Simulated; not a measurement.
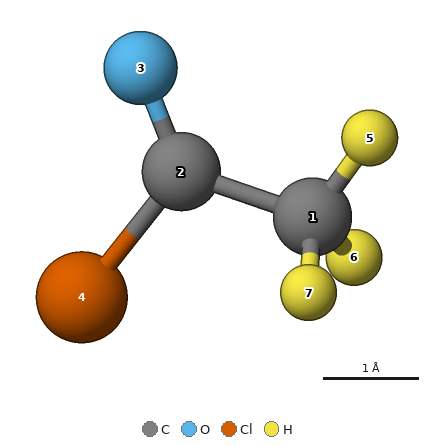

*The starting structure (ball-and-stick view, seen at a tilt; atoms are numbered from 1 in the order of the input).*

Molecular dynamics, with input and output: C₂H₃ClO (part 1 of 3)

System: C₂H₃ClO.
Method: UKS BLYP-d4/def2-SVP.

The geometry comes from this level: PBE0-D4/def2-TZVP. Figures and captions count atoms from 1; the log counts them from 0 in places.

Input file:
```yaml
crystal:
  periodic: [false, false, false]
  atoms:
    - {symbol: C, position_ang: [0.144707, 0.666771, 0.108718]}
    - {symbol: C, position_ang: [0.017291, -0.815932, 0.021548]}
    - {symbol: O, position_ang: [0.681655, -1.630900, 0.554888]}
    - {symbol: Cl, position_ang: [-1.337211, -1.306827, -1.046886]}
    - {symbol: H, position_ang: [0.973201, 0.921270, 0.767532]}
    - {symbol: H, position_ang: [-0.788502, 1.089998, 0.483902]}
    - {symbol: H, position_ang: [0.308868, 1.075619, -0.889701]}
basis:
  gaussian: {orbitals: def2-SVP}
magnetization: {spin_polarized: true, initial_magnetization: 0}
hamiltonian: {xc: {name: BLYP}, dispersion: d4}
md: {timestep: 0.5 fs, n_steps: 50, ensemble: nvt_nose_hoover, temperature: 500, initial_velocities: maxwell_boltzmann, seed: 974}
```

Run on 4 threads of Arm Neoverse V1, 23 GiB of memory available, shared host.

Launch command:
```bash
dft run in.yaml --threads 4 --pin off --events-out ev --progress --plain --max-ram 10444MiB
```

What the program printed:
```
Functional definition: BLYP
  name "BLYP"
  cite "Becke, Phys. Rev. A 38, 3098 (1988) doi:10.1103/PhysRevA.38.3098"
  cite "Lee, Yang & Parr, Phys. Rev. B 37, 785 (1988) doi:10.1103/PhysRevB.37.785"
  parameter beta = 0.0042
  parameter a = 0.04918
  parameter b = 0.132
  parameter c = 0.2533
  parameter d = 0.349
  exchange = b88_x(beta = beta)
  correlation = lyp_c(a = a, b = b, c = c, d = d)
828 factors; their error is unknown
mean field evaluation 1: about -16675.7348 eV, gradient 4.4e1 eV
mean field evaluation 2: about -16636.7703 eV, gradient 1.0e2 eV
mean field evaluation 4: about -16684.1200 eV, gradient 7.0e0 eV
mean field evaluation 8: about -16684.3371 eV, gradient 2.7e-1 eV
mean field evaluation 16: about -16684.2971 eV, gradient 3.9e-5 eV
mean field -16684.29708823 eV, -613.1366089699 hartree, gradient 3.9e-5 eV, S^2 0.000000; 0 other end points of the search recorded, 0 dependent functions left out
the calculation of the forces begins
reference -16684.29734524 eV, -613.1366184146 hartree; 20, 20 occupied and 55, 55 virtual orbitals, 828 factors
md step     0: t =     0.00 fs  T =   500.0 K  F+E_penalty+E_count = -16684.57612035 eV  E_kin = 0.323150 eV  conserved = -16684.25297035 eV  (29 SCF iters)
these checks for a lower state are left out or cut short: starts, cluster_reference, orbital_swaps, neighbouring_geometries, increment
828 factors; their error is unknown
mean field -16684.27207965 eV, -613.1356899214 hartree, gradient 8.8e-6 eV, S^2 0.000000; 0 other end points of the search recorded, 0 dependent functions left out
the calculation of the forces begins
reference -16684.27233609 eV, -613.1356993454 hartree; 20, 20 occupied and 55, 55 virtual orbitals, 828 factors
md step     1: t =     0.50 fs  T =   461.9 K  F+E_penalty+E_count = -16684.55113186 eV  E_kin = 0.298535 eV  conserved = -16684.25259712 eV  (33 SCF iters, 3 dispersion substeps)
[... from here on the SCF iterations and repeated set-up lines of each step are left out, up to the last step ...]
md step     2: t =     1.00 fs  T =   397.8 K  F+E_penalty+E_count = -16684.50876083 eV  E_kin = 0.257114 eV  conserved = -16684.25164796 eV  (33 SCF iters, 3 dispersion substeps)
md step     3: t =     1.50 fs  T =   331.0 K  F+E_penalty+E_count = -16684.46438292 eV  E_kin = 0.213903 eV  conserved = -16684.25048516 eV  (33 SCF iters, 3 dispersion substeps)
md step     4: t =     2.00 fs  T =   288.3 K  F+E_penalty+E_count = -16684.43607397 eV  E_kin = 0.186324 eV  conserved = -16684.24976093 eV  (33 SCF iters, 3 dispersion substeps)
md step     5: t =     2.50 fs  T =   286.2 K  F+E_penalty+E_count = -16684.43489221 eV  E_kin = 0.184965 eV  conserved = -16684.24994816 eV  (34 SCF iters, 3 dispersion substeps)
md step     6: t =     3.00 fs  T =   320.5 K  F+E_penalty+E_count = -16684.45801870 eV  E_kin = 0.207146 eV  conserved = -16684.25090825 eV  (34 SCF iters, 3 dispersion substeps)
md step     7: t =     3.50 fs  T =   369.5 K  F+E_penalty+E_count = -16684.49074449 eV  E_kin = 0.238782 eV  conserved = -16684.25201831 eV  (34 SCF iters, 3 dispersion substeps)
md step     8: t =     4.00 fs  T =   406.8 K  F+E_penalty+E_count = -16684.51555203 eV  E_kin = 0.262930 eV  conserved = -16684.25270373 eV  (34 SCF iters, 3 dispersion substeps)
md step     9: t =     4.50 fs  T =   414.9 K  F+E_penalty+E_count = -16684.52083573 eV  E_kin = 0.268168 eV  conserved = -16684.25277966 eV  (34 SCF iters, 3 dispersion substeps)
md step    10: t =     5.00 fs  T =   389.7 K  F+E_penalty+E_count = -16684.50414257 eV  E_kin = 0.251895 eV  conserved = -16684.25239157 eV  (34 SCF iters, 3 dispersion substeps)
md step    11: t =     5.50 fs  T =   338.5 K  F+E_penalty+E_count = -16684.47040590 eV  E_kin = 0.218790 eV  conserved = -16684.25179155 eV  (34 SCF iters, 3 dispersion substeps)
md step    12: t =     6.00 fs  T =   274.3 K  F+E_penalty+E_count = -16684.42827982 eV  E_kin = 0.177301 eV  conserved = -16684.25118382 eV  (34 SCF iters, 3 dispersion substeps)
md step    13: t =     6.50 fs  T =   211.2 K  F+E_penalty+E_count = -16684.38694889 eV  E_kin = 0.136497 eV  conserved = -16684.25068372 eV  (34 SCF iters, 3 dispersion substeps)
md step    14: t =     7.00 fs  T =   161.1 K  F+E_penalty+E_count = -16684.35418456 eV  E_kin = 0.104101 eV  conserved = -16684.25033911 eV  (34 SCF iters, 3 dispersion substeps)
md step    15: t =     7.50 fs  T =   132.4 K  F+E_penalty+E_count = -16684.33543927 eV  E_kin = 0.085553 eV  conserved = -16684.25016409 eV  (34 SCF iters, 3 dispersion substeps)
md step    16: t =     8.00 fs  T =   129.4 K  F+E_penalty+E_count = -16684.33350831 eV  E_kin = 0.083646 eV  conserved = -16684.25016365 eV  (34 SCF iters, 3 dispersion substeps)
md step    17: t =     8.50 fs  T =   152.2 K  F+E_penalty+E_count = -16684.34839338 eV  E_kin = 0.098379 eV  conserved = -16684.25034392 eV  (30 SCF iters, 3 dispersion substeps)
md step    18: t =     9.00 fs  T =   196.3 K  F+E_penalty+E_count = -16684.37721971 eV  E_kin = 0.126883 eV  conserved = -16684.25070544 eV  (35 SCF iters, 3 dispersion substeps)
md step    19: t =     9.50 fs  T =   252.9 K  F+E_penalty+E_count = -16684.41428573 eV  E_kin = 0.163480 eV  conserved = -16684.25122870 eV  (34 SCF iters, 3 dispersion substeps)
md step    20: t =    10.00 fs  T =   309.6 K  F+E_penalty+E_count = -16684.45148068 eV  E_kin = 0.200125 eV  conserved = -16684.25185131 eV  (35 SCF iters, 3 dispersion substeps)
md step    21: t =    10.50 fs  T =   352.1 K  F+E_penalty+E_count = -16684.47940593 eV  E_kin = 0.227547 eV  conserved = -16684.25244353 eV  (34 SCF iters, 3 dispersion substeps)
md step    22: t =    11.00 fs  T =   367.3 K  F+E_penalty+E_count = -16684.48952822 eV  E_kin = 0.237416 eV  conserved = -16684.25279781 eV  (34 SCF iters, 3 dispersion substeps)
md step    23: t =    11.50 fs  T =   349.0 K  F+E_penalty+E_count = -16684.47742406 eV  E_kin = 0.225542 eV  conserved = -16684.25267157 eV  (33 SCF iters, 3 dispersion substeps)
md step    24: t =    12.00 fs  T =   302.1 K  F+E_penalty+E_count = -16684.44631309 eV  E_kin = 0.195264 eV  conserved = -16684.25193524 eV  (33 SCF iters, 3 dispersion substeps)
md step    25: t =    12.50 fs  T =   245.7 K  F+E_penalty+E_count = -16684.40859086 eV  E_kin = 0.158773 eV  conserved = -16684.25079011 eV  (33 SCF iters, 3 dispersion substeps)
md step    26: t =    13.00 fs  T =   206.6 K  F+E_penalty+E_count = -16684.38232709 eV  E_kin = 0.133544 eV  conserved = -16684.24982952 eV  (33 SCF iters, 3 dispersion substeps)
md step    27: t =    13.50 fs  T =   206.9 K  F+E_penalty+E_count = -16684.38225972 eV  E_kin = 0.133691 eV  conserved = -16684.24968719 eV  (33 SCF iters, 3 dispersion substeps)
md step    28: t =    14.00 fs  T =   249.5 K  F+E_penalty+E_count = -16684.41055126 eV  E_kin = 0.161269 eV  conserved = -16684.25048398 eV  (34 SCF iters, 3 dispersion substeps)
md step    29: t =    14.50 fs  T =   316.7 K  F+E_penalty+E_count = -16684.45505674 eV  E_kin = 0.204668 eV  conserved = -16684.25169890 eV  (34 SCF iters, 3 dispersion substeps)
md step    30: t =    15.00 fs  T =   380.1 K  F+E_penalty+E_count = -16684.49685436 eV  E_kin = 0.245662 eV  conserved = -16684.25264109 eV  (34 SCF iters, 3 dispersion substeps)
md step    31: t =    15.50 fs  T =   416.5 K  F+E_penalty+E_count = -16684.52052532 eV  E_kin = 0.269183 eV  conserved = -16684.25295100 eV  (33 SCF iters, 3 dispersion substeps)
md step    32: t =    16.00 fs  T =   416.3 K  F+E_penalty+E_count = -16684.51994868 eV  E_kin = 0.269047 eV  conserved = -16684.25268110 eV  (33 SCF iters, 3 dispersion substeps)
md step    33: t =    16.50 fs  T =   383.6 K  F+E_penalty+E_count = -16684.49803137 eV  E_kin = 0.247893 eV  conserved = -16684.25208426 eV  (33 SCF iters, 3 dispersion substeps)
md step    34: t =    17.00 fs  T =   330.9 K  F+E_penalty+E_count = -16684.46315912 eV  E_kin = 0.213847 eV  conserved = -16684.25140838 eV  (34 SCF iters, 3 dispersion substeps)
md step    35: t =    17.50 fs  T =   273.6 K  F+E_penalty+E_count = -16684.42541091 eV  E_kin = 0.176824 eV  conserved = -16684.25081439 eV  (30 SCF iters, 3 dispersion substeps)
md step    36: t =    18.00 fs  T =   225.7 K  F+E_penalty+E_count = -16684.39392645 eV  E_kin = 0.145885 eV  conserved = -16684.25038174 eV  (33 SCF iters, 3 dispersion substeps)
md step    37: t =    18.50 fs  T =   197.7 K  F+E_penalty+E_count = -16684.37549057 eV  E_kin = 0.127788 eV  conserved = -16684.25014138 eV  (33 SCF iters, 3 dispersion substeps)
md step    38: t =    19.00 fs  T =   195.5 K  F+E_penalty+E_count = -16684.37391220 eV  E_kin = 0.126344 eV  conserved = -16684.25010263 eV  (33 SCF iters, 3 dispersion substeps)
md step    39: t =    19.50 fs  T =   220.0 K  F+E_penalty+E_count = -16684.38980424 eV  E_kin = 0.142178 eV  conserved = -16684.25026640 eV  (34 SCF iters, 3 dispersion substeps)
md step    40: t =    20.00 fs  T =   267.2 K  F+E_penalty+E_count = -16684.42055969 eV  E_kin = 0.172703 eV  conserved = -16684.25062504 eV  (34 SCF iters, 3 dispersion substeps)
md step    41: t =    20.50 fs  T =   328.5 K  F+E_penalty+E_count = -16684.46051683 eV  E_kin = 0.212293 eV  conserved = -16684.25115357 eV  (34 SCF iters, 3 dispersion substeps)
md step    42: t =    21.00 fs  T =   391.1 K  F+E_penalty+E_count = -16684.50144923 eV  E_kin = 0.252784 eV  conserved = -16684.25179337 eV  (34 SCF iters, 3 dispersion substeps)
md step    43: t =    21.50 fs  T =   440.3 K  F+E_penalty+E_count = -16684.53362208 eV  E_kin = 0.284553 eV  conserved = -16684.25243081 eV  (33 SCF iters, 3 dispersion substeps)
md step    44: t =    22.00 fs  T =   461.8 K  F+E_penalty+E_count = -16684.54771055 eV  E_kin = 0.298448 eV  conserved = -16684.25287961 eV  (33 SCF iters, 3 dispersion substeps)
md step    45: t =    22.50 fs  T =   446.8 K  F+E_penalty+E_count = -16684.53776136 eV  E_kin = 0.288736 eV  conserved = -16684.25289988 eV  (33 SCF iters, 3 dispersion substeps)
md step    46: t =    23.00 fs  T =   397.0 K  F+E_penalty+E_count = -16684.50476245 eV  E_kin = 0.256569 eV  conserved = -16684.25230970 eV  (33 SCF iters, 3 dispersion substeps)
md step    47: t =    23.50 fs  T =   328.3 K  F+E_penalty+E_count = -16684.45902460 eV  E_kin = 0.212153 eV  conserved = -16684.25119809 eV  (33 SCF iters, 3 dispersion substeps)
md step    48: t =    24.00 fs  T =   267.3 K  F+E_penalty+E_count = -16684.41832203 eV  E_kin = 0.172757 eV  conserved = -16684.25006856 eV  (34 SCF iters, 3 dispersion substeps)
md step    49: t =    24.50 fs  T =   240.0 K  F+E_penalty+E_count = -16684.40008221 eV  E_kin = 0.155124 eV  conserved = -16684.24961560 eV  (34 SCF iters, 3 dispersion substeps)
these checks for a lower state are left out or cut short: starts, cluster_reference, orbital_swaps, neighbouring_geometries, increment
828 factors; their error is unknown
mean field -16684.13763403 eV, -613.1307491361 hartree, gradient 9.6e-6 eV, S^2 0.000000; 0 other end points of the search recorded, 0 dependent functions left out
the calculation of the forces begins
reference -16684.13789115 eV, -613.1307585850 hartree; 20, 20 occupied and 55, 55 virtual orbitals, 828 factors
828 factors; their error is unknown
mean field evaluation 416: about -16684.1376 eV, gradient 5.2e-3 eV
mean field -16684.13763403 eV, -613.1307491361 hartree, gradient 1.0e-5 eV, S^2 0.000000; 1 other end points of the search recorded, 0 dependent functions left out
the calculation of the forces begins
reference -16684.13789115 eV, -613.1307585850 hartree; 20, 20 occupied and 55, 55 virtual orbitals, 828 factors
md step    50: t =    25.00 fs  T =   256.6 K  F+E_penalty+E_count = -16684.41117934 eV  E_kin = 0.165830 eV  conserved = -16684.25016145 eV  (31 SCF iters, 3 dispersion substeps)
```

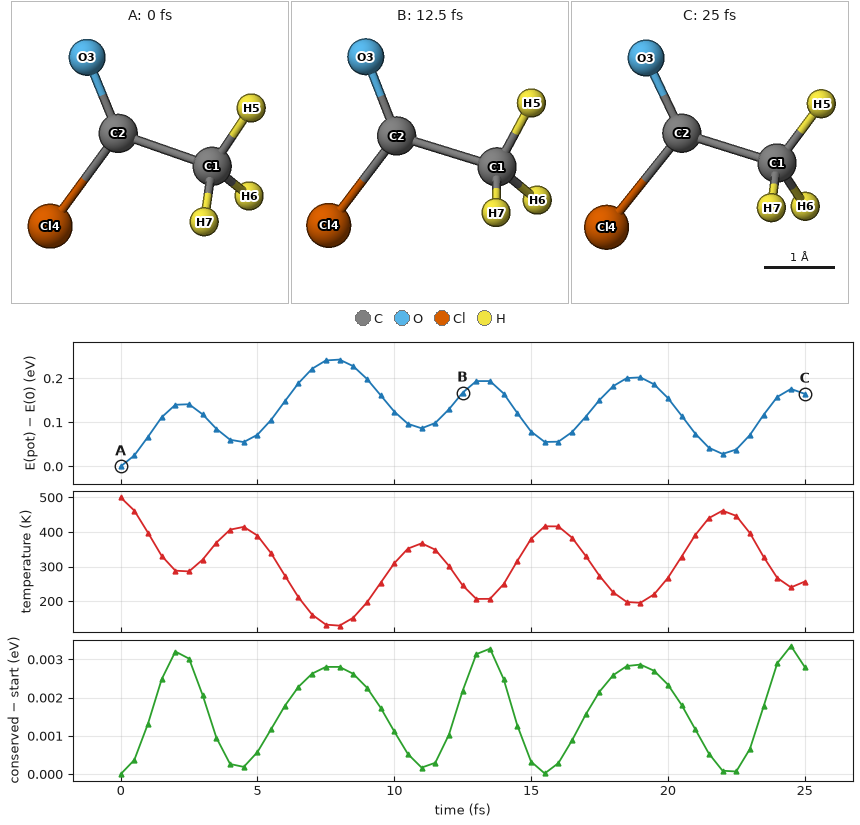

*Frames of the molecular dynamics (ball-and-stick, seen at an oblique angle) above the curves, on which the letters mark them.*

The trajectory kept here has 51 frames over 25 fs. The temperature starts at 500 K, ranges from 129 to 500 K and averages 311 K over the second half. The potential energy ends 0.165 eV above its first value. The conserved quantity stays within 0.0034 eV. After an unweighted best fit of the last frame on the first, the root-mean-square displacement is 0.12 Å.

```
Total energy: -16684.41143646 eV, -613.1408111897 hartree
Atom 0 at     0.211313     0.724010     0.154743 Å, force    -2.470004    -0.931536     1.933800 eV/Å
Atom 1 at     0.054581    -0.755860     0.030677 Å, force    -0.095953    -1.463183    -0.012277 eV/Å
Atom 2 at     0.681090    -1.634115     0.541954 Å, force     0.381548     0.349657     0.256151 eV/Å
Atom 3 at    -1.374523    -1.349049    -1.064708 Å, force     0.171510     0.696377     0.038551 eV/Å
Atom 4 at     0.888687     0.991504     0.958400 Å, force     0.420939     0.046511     0.506319 eV/Å
Atom 5 at    -0.828544     1.119273     0.324164 Å, force     0.565719     0.070596     0.083721 eV/Å
Atom 6 at     0.516618     1.114207    -0.745985 Å, force     1.026241     1.231577    -2.806264 eV/Å
Dipole moment:     0.099159     0.595363     0.059198 e Å
```

Trajectory as extended XYZ (Å, eV, eV/Å), 51 frames, from step=0 to step=50:
```
7
Properties=species:S:1:pos:R:3:forces:R:3 step=0 time_fs=0.0 energy=-16684.57612 temperature=500.0
C     0.1447    0.6668    0.1087    0.0339   0.0765   0.0261
C     0.0173   -0.8159    0.0215   -0.4500   0.7110  -0.3619
O     0.6817   -1.6309    0.5549    1.1334  -1.2486   0.9091
Cl   -1.3372   -1.3068   -1.0469   -0.7609  -0.2223  -0.6012
H     0.9732    0.9213    0.7675    0.4255   0.1718   0.3374
H    -0.7885    1.0900    0.4839   -0.4584   0.2592   0.1801
H     0.3089    1.0756   -0.8897    0.0764   0.2524  -0.4896
7
Properties=species:S:1:pos:R:3:forces:R:3 step=1 time_fs=0.5 energy=-16684.55113 temperature=461.9
C     0.1456    0.6723    0.1081   -0.4105  -0.4696   0.7530
C     0.0167   -0.8178    0.0186   -0.4682   0.8929  -0.3290
O     0.6807   -1.6313    0.5546    1.1381  -1.2409   0.9020
Cl   -1.3368   -1.3075   -1.0461   -0.7859  -0.2357  -0.6329
H     0.9721    0.9039    0.7685    0.5472   0.2867   0.4736
H    -0.7953    1.0966    0.4816   -0.2476   0.1723   0.1407
H     0.3121    1.0719   -0.8671    0.2269   0.5943  -1.3075
```
